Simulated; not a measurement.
Run report: C2H6AlS, molecular dynamics (part 1 of 2)

The run: molecular dynamics of C2H6AlS, multiplicity 2, SMILES [CH3][Al][S]C. Method and program: UKS r2SCAN-rvv10/6-31G*.

The geometry comes from this level: PBE0-D4/def2-TZVP. Figures and captions count atoms from 1; the log counts them from 0 in places.

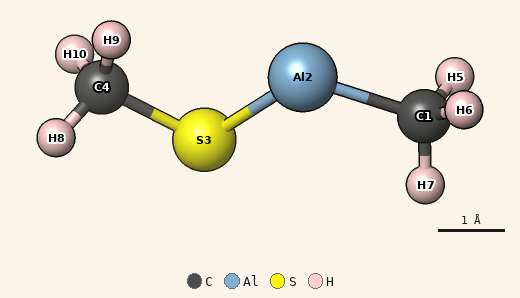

**Figure 1.** The input geometry (ball-and-stick view, seen at a tilt; atoms are numbered from 1 in the order of the input). Sticks mark near contacts.

Key numbers:

- outcome: finished
- mean temperature over the second half: 811 K
- trajectory: 20 steps, 20 fs
- ensemble: nvt_nose_hoover
- temperature in the input: 1500 K
- time step: 1 fs
- potential energy (last step): −19597.7446 eV
- ⟨S²⟩ (last step): 0.754
- SCF solution under orbital rotations (last step): stable
- largest force (length of the vector) (last step): 5.482 eV/Å
- dipole moment (last step): 1.72 D
- hardware: 4 threads of Arm Neoverse V1, 23 GiB of memory available, shared host
- wall time: 98 s (CPU time 6.3 min)
- peak memory: 0.44 GiB

Notes:

So short a trajectory is not equilibrated. The temperature stays far from the 1500 K of the thermostat over the second half: the run isn't equilibrated.

Input file:
```yaml
crystal:
  periodic: [false, false, false]
  atoms:
    - {symbol: C, position_ang: [2.132626, -1.266462, 0.396716]}
    - {symbol: Al, position_ang: [0.815801, 0.193136, 0.385154]}
    - {symbol: S, position_ang: [-1.136044, -0.292997, -0.481097]}
    - {symbol: C, position_ang: [-2.074877, 1.263080, -0.375135]}
    - {symbol: H, position_ang: [2.690130, -1.263737, -0.545558]}
    - {symbol: H, position_ang: [2.853248, -1.169982, 1.211241]}
    - {symbol: H, position_ang: [1.624782, -2.231237, 0.486707]}
    - {symbol: H, position_ang: [-2.980302, 1.086308, 0.204350]}
    - {symbol: H, position_ang: [-1.493546, 2.051848, 0.101871]}
    - {symbol: H, position_ang: [-2.348618, 1.578844, -1.381149]}
basis:
  gaussian: {orbitals: "6-31G*"}
magnetization: {spin_polarized: true, initial_magnetization: 1}
hamiltonian: {xc: {name: r2SCAN}, dispersion: rvv10}
md: {timestep: 1 fs, n_steps: 20, ensemble: nvt_nose_hoover, temperature: 1500, initial_velocities: maxwell_boltzmann, seed: 751}
```

Launched with:
```bash
dft run in.yaml --threads 4 --pin off --events-out ev --progress --plain --max-ram 10444MiB
```

What the program printed:
```
Functional definition: r2SCAN+rVV10
  name "r2SCAN+rVV10"
  cite "Furness, Kaplan, Ning, Perdew & Sun, J. Phys. Chem. Lett. 11, 8208 (2020) doi:10.1021/acs.jpclett.0c02405"
  cite "Furness, Kaplan, Ning, Perdew & Sun, J. Phys. Chem. Lett. 11, 9248 (2020) doi:10.1021/acs.jpclett.0c03077"
  cite "Vydrov & Van Voorhis, J. Chem. Phys. 133, 244103 (2010) doi:10.1063/1.3521275"
  cite "Sabatini, Gorni & de Gironcoli, Phys. Rev. B 87, 041108(R) (2013) doi:10.1103/PhysRevB.87.041108"
  cite "Ning et al., Phys. Rev. B 106, 075422 (2022) doi:10.1103/PhysRevB.106.075422"
  parent "r2scan"
  parameter k0 = 0.174
  parameter k1 = 0.065
  parameter a1 = 4.9479
  exchange = r2scan_x(k0 = k0, k1 = k1, a1 = a1)
  correlation = r2scan_c + rvv10(11.95, 0.0093)
1016 factors; their error is unknown
mean field evaluation 1: about -19590.1173 eV, gradient 4.1e1 eV
mean field evaluation 2: about -19579.4937 eV, gradient 5.5e1 eV
mean field evaluation 4: about -19598.6156 eV, gradient 2.7e0 eV
mean field evaluation 8: about -19598.6581 eV, gradient 5.5e-2 eV
mean field evaluation 16: about -19598.6032 eV, gradient 2.0e-4 eV
mean field -19598.60319126 eV, -720.2353828686 hartree, gradient 4.5e-5 eV, S^2 0.753630; 0 other end points of the search recorded, 0 dependent functions left out
the calculation of the forces begins
reference -19598.60320557 eV, -720.2353833943 hartree; 24, 23 occupied and 56, 57 virtual orbitals, 1016 factors
md step     0: t =     0.00 fs  T =  1500.0 K  F+E_penalty+E_count = -19598.60319126 eV  E_kin = 1.551120 eV  conserved = -19597.05207128 eV  (33 SCF iters)
these checks for a lower state are left out or cut short: starts, cluster_reference, orbital_swaps, neighbouring_geometries, increment
1016 factors; their error is unknown
mean field -19598.40648963 eV, -720.2281542168 hartree, gradient 2.6e-5 eV, S^2 0.753689; 0 other end points of the search recorded, 0 dependent functions left out
[... from here on the field's lines of each further geometry are left out, up to the last ...]
md step     1: t =     1.00 fs  T =  1325.0 K  F+E_penalty+E_count = -19598.40648963 eV  E_kin = 1.370144 eV  conserved = -19597.03634913 eV  (35 SCF iters)
md step     2: t =     2.00 fs  T =   955.3 K  F+E_penalty+E_count = -19598.00128325 eV  E_kin = 0.987880 eV  conserved = -19597.01343985 eV  (34 SCF iters)
md step     3: t =     3.00 fs  T =   689.1 K  F+E_penalty+E_count = -19597.72045727 eV  E_kin = 0.712582 eV  conserved = -19597.00799395 eV  (35 SCF iters)
md step     4: t =     4.00 fs  T =   623.7 K  F+E_penalty+E_count = -19597.65955827 eV  E_kin = 0.644991 eV  conserved = -19597.01482389 eV  (34 SCF iters)
md step     5: t =     5.00 fs  T =   678.4 K  F+E_penalty+E_count = -19597.72194533 eV  E_kin = 0.701558 eV  conserved = -19597.02086109 eV  (34 SCF iters)
md step     6: t =     6.00 fs  T =   745.7 K  F+E_penalty+E_count = -19597.79937891 eV  E_kin = 0.771062 eV  conserved = -19597.02910739 eV  (35 SCF iters)
md step     7: t =     7.00 fs  T =   714.8 K  F+E_penalty+E_count = -19597.77214582 eV  E_kin = 0.739193 eV  conserved = -19597.03414468 eV  (34 SCF iters)
md step     8: t =     8.00 fs  T =   587.9 K  F+E_penalty+E_count = -19597.61946214 eV  E_kin = 0.607964 eV  conserved = -19597.01311893 eV  (35 SCF iters)
md step     9: t =     9.00 fs  T =   646.9 K  F+E_penalty+E_count = -19597.66610197 eV  E_kin = 0.668904 eV  conserved = -19596.99930383 eV  (34 SCF iters)
md step    10: t =    10.00 fs  T =   995.9 K  F+E_penalty+E_count = -19598.06462202 eV  E_kin = 1.029883 eV  conserved = -19597.03758511 eV  (35 SCF iters)
md step    11: t =    11.00 fs  T =  1215.1 K  F+E_penalty+E_count = -19598.30588883 eV  E_kin = 1.256488 eV  conserved = -19597.05332146 eV  (34 SCF iters)
md step    12: t =    12.00 fs  T =  1058.9 K  F+E_penalty+E_count = -19598.12338342 eV  E_kin = 1.095010 eV  conserved = -19597.03344882 eV  (35 SCF iters)
md step    13: t =    13.00 fs  T =   742.4 K  F+E_penalty+E_count = -19597.77352397 eV  E_kin = 0.767752 eV  conserved = -19597.01181749 eV  (35 SCF iters)
md step    14: t =    14.00 fs  T =   548.5 K  F+E_penalty+E_count = -19597.56943157 eV  E_kin = 0.567147 eV  conserved = -19597.00909263 eV  (35 SCF iters)
md step    15: t =    15.00 fs  T =   544.4 K  F+E_penalty+E_count = -19597.56993086 eV  E_kin = 0.562950 eV  conserved = -19597.01450781 eV  (35 SCF iters)
md step    16: t =    16.00 fs  T =   661.3 K  F+E_penalty+E_count = -19597.69475150 eV  E_kin = 0.683877 eV  conserved = -19597.01927537 eV  (35 SCF iters)
md step    17: t =    17.00 fs  T =   808.4 K  F+E_penalty+E_count = -19597.85477060 eV  E_kin = 0.835975 eV  conserved = -19597.02834734 eV  (35 SCF iters)
md step    18: t =    18.00 fs  T =   859.3 K  F+E_penalty+E_count = -19597.91501563 eV  E_kin = 0.888636 eV  conserved = -19597.03731948 eV  (35 SCF iters)
md step    19: t =    19.00 fs  T =   754.7 K  F+E_penalty+E_count = -19597.78995384 eV  E_kin = 0.780466 eV  conserved = -19597.02184472 eV  (34 SCF iters)
the calculation of the forces begins
reference -19597.74455170 eV, -720.2038284465 hartree; 24, 23 occupied and 56, 57 virtual orbitals, 1016 factors
1016 factors; their error is unknown
mean field evaluation 192: about -19597.7445 eV, gradient 3.5e-3 eV
mean field -19597.74453733 eV, -720.2038279184 hartree, gradient 2.1e-5 eV, S^2 0.753508; 1 other end points of the search recorded, 0 dependent functions left out
the calculation of the forces begins
reference -19597.74455170 eV, -720.2038284465 hartree; 24, 23 occupied and 56, 57 virtual orbitals, 1016 factors
md step    20: t =    20.00 fs  T =   734.9 K  F+E_penalty+E_count = -19597.74453733 eV  E_kin = 0.759968 eV  conserved = -19596.99831313 eV  (33 SCF iters)
```

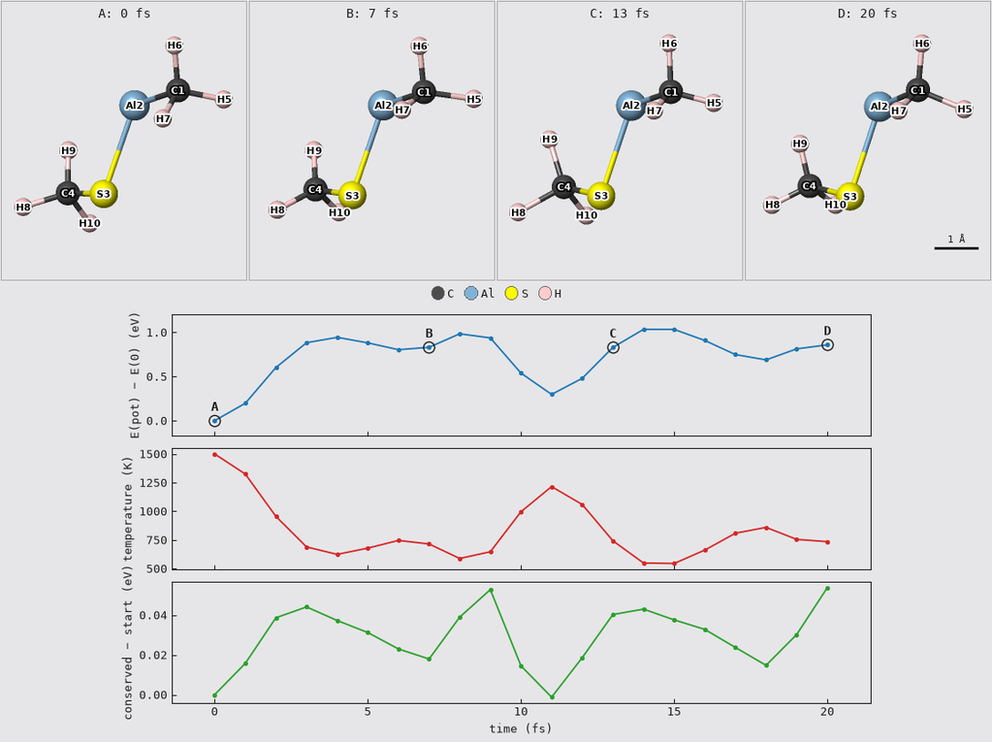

**Figure 2.** Frames of the molecular dynamics (ball-and-stick, seen at a tilt) above the curves, on which the letters mark them. The trajectory kept here has 21 frames over 20 fs. The temperature starts at 1500 K, ranges from 544 to 1500 K and averages 811 K over the second half. The potential energy ends 0.859 eV above its first value. The conserved quantity stays within 0.055 eV. After an unweighted best fit of the last frame on the first, the root-mean-square displacement is 0.28 Å, and H9 has moved furthest (0.52 Å).

```
Total energy: -19597.74455170 eV, -720.2038284465 hartree
Atom 0 at     2.052637    -1.212462     0.469164 Å, force     0.908706    -1.668339    -1.773110 eV/Å
Atom 1 at     0.795757     0.231858     0.329144 Å, force    -0.434778     0.030819    -0.194275 eV/Å
Atom 2 at    -1.131674    -0.365543    -0.530360 Å, force    -0.752586     0.633902     0.220545 eV/Å
Atom 3 at    -1.981104     1.305192    -0.245831 Å, force     2.555539    -2.393893    -3.694260 eV/Å
Atom 4 at     2.511669    -1.547472    -0.547734 Å, force    -0.556588     0.949841     1.321556 eV/Å
Atom 5 at     2.877701    -0.889200     1.100864 Å, force     0.309573    -0.383857     0.268198 eV/Å
Atom 6 at     1.612996    -2.187377     0.791277 Å, force     0.132902     0.726865     0.402889 eV/Å
Atom 7 at    -2.909583     1.288364     0.077152 Å, force    -5.083972    -1.219495     1.650083 eV/Å
Atom 8 at    -1.476376     1.722025     0.513310 Å, force     2.305014     2.445749     2.332266 eV/Å
Atom 9 at    -2.037398     1.791341    -1.195351 Å, force     0.616190     0.878408    -0.533893 eV/Å
Dipole moment:     0.134118     0.297321     0.146253 e Å
```

Trajectory as extended XYZ (Å, eV, eV/Å), 21 frames, from step=0 to step=20:
```
10
Properties=species:S:1:pos:R:3:forces:R:3 step=0 time_fs=0.0 energy=-19598.60319 temperature=1500.0
C     2.1326   -1.2665    0.3967   -0.0700   0.0799  -0.0002
Al    0.8158    0.1931    0.3852    0.0536   0.1199   0.0594
S    -1.1360   -0.2930   -0.4811    0.0970  -0.3757  -0.0740
C    -2.0749    1.2631   -0.3751   -0.1068   0.1508   0.0087
H     2.6901   -1.2637   -0.5456    0.0899  -0.0291  -0.1054
H     2.8532   -1.1700    1.2112    0.1100  -0.0222   0.0923
H     1.6248   -2.2312    0.4867   -0.0376  -0.1376   0.0101
H    -2.9803    1.0863    0.2044   -0.1262   0.0019   0.0728
H    -1.4935    2.0518    0.1019    0.0375   0.1502   0.0613
H    -2.3486    1.5788   -1.3811   -0.0474   0.0618  -0.1250
10
Properties=species:S:1:pos:R:3:forces:R:3 step=1 time_fs=1.0 energy=-19598.40649 temperature=1325.0
C     2.1229   -1.2646    0.3904   -0.1644   0.7330   2.0612
Al    0.8174    0.1942    0.3832   -0.1028   0.1592   0.0254
S    -1.1377   -0.2980   -0.4838    0.3064  -0.1946  -0.0955
C    -2.0638    1.2634   -0.3683   -0.9569   0.9256   0.7971
H     2.6695   -1.2439   -0.5044    0.9263  -0.2057  -1.6104
H     2.8458   -1.1500    1.2228   -0.1731   0.0399  -0.2877
H     1.6350   -2.2092    0.5451   -0.3631  -0.7624  -0.1630
H    -3.0202    1.0066    0.2281    1.4085   0.8432  -0.9210
H    -1.4774    2.1217    0.0977   -0.7117  -1.1464  -0.1193
H    -2.3136    1.6321   -1.3812   -0.1693  -0.3917   0.3131
10
Properties=species:S:1:pos:R:3:forces:R:3 step=2 time_fs=2.0 energy=-19598.00128 temperature=955.3
C     2.1130   -1.2622    0.3858   -0.3445   1.0311   3.5528
Al    0.8191    0.1952    0.3813   -0.2565   0.2008  -0.0124
S    -1.1393   -0.3030   -0.4865    0.4907  -0.0217  -0.1015
C    -2.0535    1.2644   -0.3607   -1.4031   1.3778   0.9486
H     2.6577   -1.2261   -0.4787    1.5364  -0.3515  -2.6602
H     2.8368   -1.1297    1.2316   -0.3355   0.0969  -0.5504
H     1.6418   -2.1945    0.6019   -0.4982  -1.0589  -0.3329
H    -3.0466    0.9350    0.2430    2.1752   1.5309  -1.4064
H    -1.4681    2.1805    0.0924   -1.0697  -1.9915  -0.0805
H    -2.2802    1.6815   -1.3782   -0.2947  -0.8139   0.6429
10
Properties=species:S:1:pos:R:3:forces:R:3 step=3 time_fs=3.0 energy=-19597.72046 temperature=689.1
C     2.1028   -1.2589    0.3840   -0.1234   0.9083   3.6562
Al    0.8206    0.1964    0.3794   -0.4090   0.2404  -0.0607
S    -1.1407   -0.3080   -0.4893    0.6571   0.1360  -0.0960
C    -2.0443    1.2665   -0.3524   -1.5851   1.5347   0.7944
H     2.6606   -1.2116   -0.4784    1.3598  -0.5092  -2.4146
H     2.8245   -1.1085    1.2351   -0.3431   0.1481  -0.6456
H     1.6438   -2.1899    0.6555   -0.4015  -0.9165  -0.5647
H    -3.0522    0.8780    0.2444    2.4034   2.0120  -1.5415
H    -1.4690    2.2203    0.0863   -1.1307  -2.4149   0.1052
H    -2.2495    1.7232   -1.3690   -0.4275  -1.1390   0.7673
10
Properties=species:S:1:pos:R:3:forces:R:3 step=4 time_fs=4.0 energy=-19597.65956 temperature=623.7
C     2.0925   -1.2549    0.3852    0.4918   0.5108   2.6157
Al    0.8219    0.1976    0.3774   -0.5598   0.2730  -0.1223
S    -1.1420   -0.3130   -0.4921    0.8122   0.2726  -0.0826
C    -2.0363    1.2698   -0.3435   -1.5928   1.4201   0.5297
H     2.6765   -1.2020   -0.5012    0.5046  -0.6791  -1.1198
H     2.8089   -1.0858    1.2325   -0.2059   0.1913  -0.5749
H     1.6419   -2.1940    0.7037   -0.1637  -0.4767  -0.8522
H    -3.0348    0.8403    0.2311    2.2534   2.2897  -1.4352
H    -1.4808    2.2369    0.0812   -0.9804  -2.4775   0.3831
H    -2.2230    1.7539   -1.3525   -0.5592  -1.3243   0.6585
```
